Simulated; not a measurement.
# Electron bands of WTe₂

A single layer of WTe₂ with a hexagonal cell, 3.6 Å from its lowest to its highest nuclei, with a = 3.558 Å in the plane. These bands were calculated with the PBE functional (a plane-wave cutoff of 420 eV and 9 × 9 × 1 k-points). Zero is the top of the valence band.

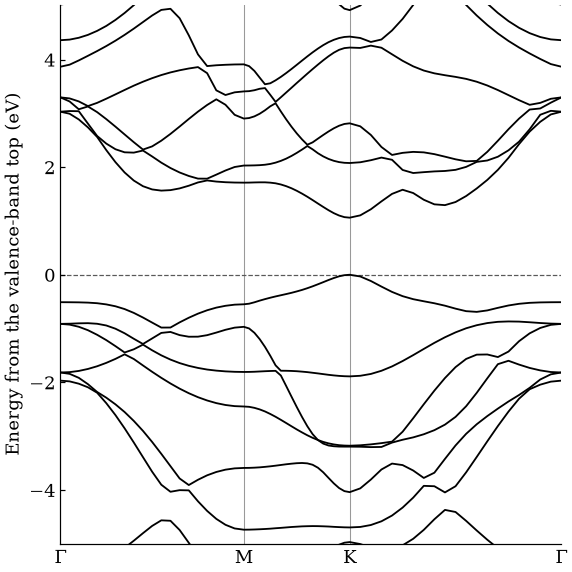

## Exercises

1. Where on the path does the valence band peak?
2. Where is the bottom of the conduction band?
3. Is the gap on this path direct, and how large is it?

## Answers

1. At K.
2. At K.
3. Direct, 1.06 eV.

PBE as a rule gives too small a gap, so the measured one is probably larger. Spin–orbit coupling is left out.

Run time: 4.1 s on 4 threads of Intel Xeon Platinum 8488C (Sapphire Rapids), shared host (SCF and bands, PBE, Te2W, 3 atoms, k-mesh 9×9×1, cutoff 420 eV).
